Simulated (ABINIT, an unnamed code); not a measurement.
# PbF2 (Fluorocronite): G0W0 with ABINIT, start to end, part 3 of 3

How does a plane-wave GW calculation on PbF2 (Fluorocronite) run from the first input to the gap?

ABINIT 10.8.3; LDA and many-body steps on it, plane waves. Known limits of the many-body steps: not at the basis limit; exchange with frozen shells missing; no spin-orbit coupling; coarse k mesh.

So far. Step 4 (Empty states on the mesh, 4×4×4 mesh, 66 bands): On this mesh the gap is 4.267 eV. Step 5 (Screening, 4×4×4 mesh, 60 bands, screening to 119.7 eV): Local fields lower ε∞ by 16 %. On a Γ-centred mesh this coarse the value itself is usually too large, while a short band sum pulls it down.

The database entry behind the starting cell differs from later determinations by our own check (0.1 to 0.3 % short, probably kX units), so it need not match the best structure at ambient conditions.

### 6. Self-energy, 4×4×4 mesh, 60 bands, screening to 119.7 eV

The self-energy is evaluated for the states that the input lists, and the levels follow from it, in one-shot runs by the linearised quasiparticle equation.

This step: G0W0 on LDA, plane waves, norm-conserving pseudopotentials.

Input file run.abi:

```
acell 3*1.0 Angstrom
rprim 
  -0.000000000000 2.963660000000 2.963660000000
  2.963660000000 0.000000000000 2.963660000000
  2.963660000000 2.963660000000 -0.000000000000
ntypat 2
znucl 82 9
natom 3
typat 1 2 2
xred 
  0.000000000000 0.000000000000 0.000000000000
  0.250000000000 0.250000000000 0.250000000000
  0.750000000000 0.750000000000 0.750000000000
pp_dirpath "pseudos"
pseudos "Pb.upf, F.upf"
ecut 36
ngkpt 4 4 4
nshiftk 1
shiftk 0 0 0
kptopt 1
chksymbreak 0
istwfk *1
occopt 1
irdwfk 1
optdriver 4
nband 60
gwcalctyp 0
ecutsigx 36
symsigma 1
nkptgw 3
kptgw 
  -0.2500000000 0.5000000000 0.2500000000
  0.5000000000 0.5000000000 0.0000000000
  0.0000000000 0.0000000000 0.0000000000
bdgw 
  13 16
  13 17
  12 17
ecuteps 4.4
irdscr 1
ppmodel 1
indata_prefix "in"
outdata_prefix "out"
tmpdata_prefix "tmp"
```

Command:

```console
$ OMP_NUM_THREADS=1 mpirun -n 4 abinit run.abi > log
```

Numbers of over 12 decimals in the logs are rounded to 6 here.

Output:

```text
.Version 10.8.3 of ABINIT. v10.8.2 released Aug 2026.

 Symmetries : space group Fm -3 m (#225); Bravais cF (face-center cubic)
[... echo of the input left out ...]
== DATASET  1 ==================================================================
-   mpi_nproc: 4, omp_nthreads: 1 (-1 if OMP is not activated)

--- !DatasetInfo
iteration_state: {dtset: 1, }
dimensions: {natom: 3, nkpt: 8, mband: 60, nsppol: 1, nspinor: 1, nspden: 1, mpw: 3695, }
cutoff_energies: {ecut:  36.0, pawecutdg:  -1.0, }
electrons: {nelect:   2.80000000E+01, charge:   0.00000000E+00, occopt:   1.00000000E+00, tsmear:   1.00000000E-02, }

 SIGMA: Calculation of the GW corrections

 Based on a program developped by R.W. Godby, V. Olevano, G. Onida, and L. Reining.
 Incorporated in ABINIT by V. Olevano, G.-M. Rignanese, and M. Torrent.
.Using double precision arithmetic ; gwpc =  8

[... cell and pseudopotentials left out ...]
--------------------------------------------------------------------------------

 ==== K-mesh for the wavefunctions ====
 Number of points in the irreducible wedge :     8
[... list of points left out ...]
 Together with 48 symmetry operations and time-reversal symmetry
 yields    64 points in the full Brillouin Zone.

 ==== Q-mesh for screening function ====
 Number of points in the irreducible wedge :     8
[... list of points left out ...]
 Together with 48 symmetry operations and time-reversal symmetry
 yields    64 points in the full Brillouin Zone.

 vcoul_init : cutoff-mode = AUXILIARY_FUNCTION
 q-points for optical limit:   1
     1)      0.000010    0.000020    0.000030
 setmesh: FFT mesh size selected  =    45x   45x   45
          total number of points  =        91125

 Number of electrons calculated from density =   28.0000; Expected =   28.0000
 average of density, n =  0.079698
 r_s =    1.4415
 omega_plasma =   27.2320 [eV]

 === KS Band Gaps ===
  >>>> For spin  1
   Minimum direct gap =   4.4251 [eV], located at k-point      :   0.5000  0.5000  0.0000
   Fundamental gap    =   4.2672 [eV], Top of valence bands at :  -0.2500  0.5000  0.2500
                                       Bottom of conduction at :   0.5000  0.5000  0.0000
 SIGMA fundamental parameters:
 PLASMON POLE MODEL  1
 number of plane-waves for SigmaX                 3695
 number of plane-waves for SigmaC and W            169
 number of plane-waves for wavefunctions          3695
 number of bands                                    60
 number of independent spin polarizations            1
 number of spinorial components                      1
 number of k-points in IBZ                           8
 number of q-points in IBZ                           8
 number of symmetry operations                      48
 number of k-points in BZ                           64
 number of q-points in BZ                           64
 number of frequencies for dSigma/dE                 9
 frequency step for dSigma/dE [eV]                0.25
 number of omega for Sigma on real axis              0
 max omega for Sigma on real axis  [eV]           0.00
 zcut for avoiding poles [eV]                     0.10

 EPSILON^-1 parameters (SCR file):
 dimension of the eps^-1 matrix on file            169
 dimension of the eps^-1 matrix used               169
 number of plane-waves for wavefunctions          3695
 number of bands                                    60
 number of q-points in IBZ                           8
 number of frequencies                               2
 number of real frequencies                          1
 number of imag frequencies                          1

 matrix elements of self-energy operator (all in [eV])

 Perturbative Calculation

--- !SelfEnergy_ee
iteration_state: {dtset: 1, }
kpoint     : [  -0.250,    0.500,    0.250, ]
spin       : 1
KS_gap     :    5.924
QP_gap     :    8.265
Delta_QP_KS:    2.341
data: !SigmaeeData |
     Band     E0 <VxcDFT>   SigX SigC(E0)      Z dSigC/dE  Sig(E)    E-E0       E
       13  -0.846 -22.437 -29.976   6.197   0.761  -0.315 -23.457  -1.020  -1.866
       14   0.615 -20.196 -25.158   3.667   0.798  -0.253 -21.230  -1.033  -0.418
       15   6.539 -13.276  -9.437  -2.290   0.844  -0.185 -11.968   1.308   7.847
       16   6.539 -13.276  -9.437  -2.290   0.844  -0.185 -11.968   1.308   7.847

--- !SelfEnergy_ee
iteration_state: {dtset: 1, }
kpoint     : [   0.500,    0.500,    0.000, ]
spin       : 1
KS_gap     :    4.425
QP_gap     :    6.564
Delta_QP_KS:    2.139
data: !SigmaeeData |
     Band     E0 <VxcDFT>   SigX SigC(E0)      Z dSigC/dE  Sig(E)    E-E0       E
       13  -0.904 -22.346 -29.985   6.247   0.759  -0.318 -23.402  -1.056  -1.960
       14   0.457 -19.540 -24.344   3.496   0.802  -0.248 -20.589  -1.049  -0.592
       15   4.882 -11.197  -7.461  -2.466   0.858  -0.166 -10.107   1.090   5.972
       16   8.378 -14.781 -10.583  -2.361   0.831  -0.203 -13.255   1.526   9.904
       17   8.378 -14.781 -10.583  -2.361   0.831  -0.203 -13.255   1.526   9.904

--- !SelfEnergy_ee
iteration_state: {dtset: 1, }
kpoint     : [   0.000,    0.000,    0.000, ]
spin       : 1
KS_gap     :    8.569
QP_gap     :   10.935
Delta_QP_KS:    2.366
data: !SigmaeeData |
     Band     E0 <VxcDFT>   SigX SigC(E0)      Z dSigC/dE  Sig(E)    E-E0       E
       12  -1.341 -21.508 -29.150   6.168   0.758  -0.319 -22.625  -1.117  -2.458
       13  -1.341 -21.508 -29.150   6.168   0.758  -0.319 -22.625  -1.117  -2.458
       14  -1.341 -21.508 -29.150   6.168   0.758  -0.319 -22.625  -1.117  -2.458
       15   7.228 -11.086  -6.952  -2.672   0.855  -0.170  -9.836   1.249   8.477
       16   7.228 -11.086  -6.952  -2.672   0.855  -0.170  -9.836   1.249   8.477
       17   7.228 -11.086  -6.952  -2.672   0.855  -0.170  -9.836   1.249   8.477

== END DATASET(S) ==============================================================
================================================================================

 -outvars: echo values of variables after computation  --------
           etotal      0.0000000000E+00
            nband          60
             nkpt           8
          spgroup         225
 [... the other variables as echoed above ...]

 Calculation completed.
```

Numbers from this step:

* G0W0 gap on the points computed: 6.390 eV
* starting gap on the mesh: 4.267 eV
* k of the valence top: -0.25, 0.5, 0.25
* k of the conduction bottom: 0.5, 0.5, 0
* Z at the valence top: 0.798
* Z at the conduction bottom: 0.858
* least direct G0W0 gap on the computed points: 6.564 eV

The gap on the mesh goes from 4.27 eV to 6.39 eV, a correction of +2.12 eV.

Limits: finite bands, cutoff and mesh; exchange with frozen shells missing; no spin-orbit coupling; coarse k mesh. v1 is the top filled band, c1 the lowest empty one. The levels before and after the correction (eV, zero at the valence-band top of each column):

```tsv
	conduction bottom	valence top
Kohn-Sham	4.27	0.00
G0W0	6.39	0.00
```

```tsv
	level	energy (eV)
Kohn-Sham	(-0.25 0.5 0.25) v2	-1.461
Kohn-Sham	(-0.25 0.5 0.25) v1	0.000
Kohn-Sham	(-0.25 0.5 0.25) c1-c2	5.924
Kohn-Sham	(0.5 0.5 0) v2	-1.519
Kohn-Sham	(0.5 0.5 0) v1	-0.158
Kohn-Sham	(0.5 0.5 0) c1	4.267
Kohn-Sham	(0.5 0.5 0) c2-c3	7.763
G0W0	(-0.25 0.5 0.25) v2	-1.448
G0W0	(-0.25 0.5 0.25) v1	0.000
G0W0	(-0.25 0.5 0.25) c1-c2	8.265
G0W0	(0.5 0.5 0) v2	-1.542
G0W0	(0.5 0.5 0) v1	-0.174
G0W0	(0.5 0.5 0) c1	6.390
G0W0	(0.5 0.5 0) c2-c3	10.322
```

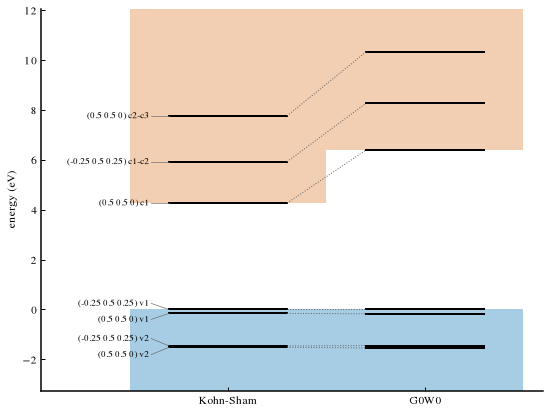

Levels before and after the correction. Shaded: valence and conduction bands.

### 8. Summary of results

```
LDA gap              : 4.27 eV, indirect
G0W0 gap on the mesh : 6.39 eV
GW settings          : 4×4×4 mesh, 60 bands, screening to 119.7 eV, Godby-Needs plasmon pole
known limits         : not at the basis limit; exchange with frozen shells missing; no spin-orbit coupling; coarse k mesh
```

In words: G0W0 moves the gap on the mesh from 4.27 eV to 6.39 eV (+2.12 eV), with Z of 0.80 and 0.86 at the edges. Local fields lower the RPA ε∞ on this mesh from 3.89 to 3.27; a Γ-centred mesh this coarse tends to raise both, most where the direct gap is narrow, while a short band sum lowers them. Only 3 of the mesh's irreducible points were corrected, so a valley elsewhere could overtake. Bands and cutoff are finite, so the gap is not at the basis limit. The miss can reach some tenths of an eV and take either sign; the mesh is an error of its own. In the G0W0 run levels were corrected at 3 k points alone, so a gap called «on the mesh» is the least over those, and an edge elsewhere would be missed. The 4×4×4 mesh is coarse for this cell, which bears on the long-range parts of exchange and screening. Where an edge is built on 6p states of lead, bismuth or thallium, scalar-relativistic gaps usually stand too wide, by a few tenths to over one eV. The norm-conserving file of at least one element keeps a d shell over frozen s and p shells of the same row. Exchange with those shells is missing from the self-energy, an error of 0.3 to 0.9 eV in cases checked, whose sign depends on which edge lies on those atoms. The many-body steps are scalar-relativistic: spin-orbit coupling is not in them.

[Paths, hosts, dates, memory and timing lines, banners, echoed tables and standing remarks are left out of the program output.]

[Logs are printed without paths, hosts, clocks, repeated set-up lines and the standing remarks that a program may print on its own settings, such as how far it seeks lower states.]

[Runs of the session that timed out or met a known fault of the program may be left out.]

[Hosts, paths, dates, database ids (printed as entryN), source tags and the programs' standing remarks are cut or masked in the printed files.]

[G0W0 gaps are taken among the corrected bands and points alone; a level outside them can change the order at an edge.]

[Where the unnamed code stands beside ABINIT at settings called matched, ABINIT's density can come from a denser mesh and the files from another edition; pairs whose starting gaps differed by over 0.03 eV were left out, so agreement reads better than it is.]
